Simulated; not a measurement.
# BAs: infrared lines

BAs in the cubic space group F4̄3m, with a = 4.784 Å. Zone-centre modes computed with r²SCAN by linear response on a 4 × 4 × 4 mesh of wavevectors, at the computed lattice constants. Each line is drawn with a width of 6 cm⁻¹, chosen for the plot; the lines are those of transverse modes, and the longitudinal ones of polar modes lie higher.

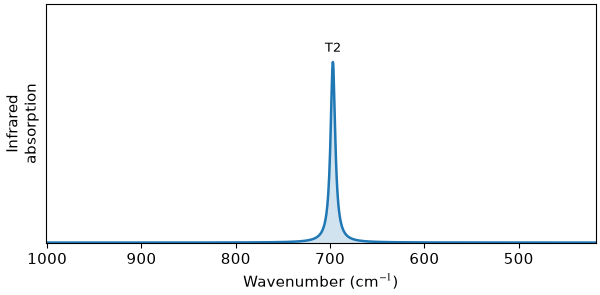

With two atoms in the primitive cell there are 3 optical modes. The two transverse ones lie at 697.0 cm⁻¹; the longitudinal one is lifted by its electric field.

Measured cost: 14 min on 4 threads of Arm Neoverse V1, shared host (DFPT phonons, r2SCAN, BAs, 2 atoms, k-mesh 12×12×12, cutoff 500 eV, q-mesh 4×4×4).
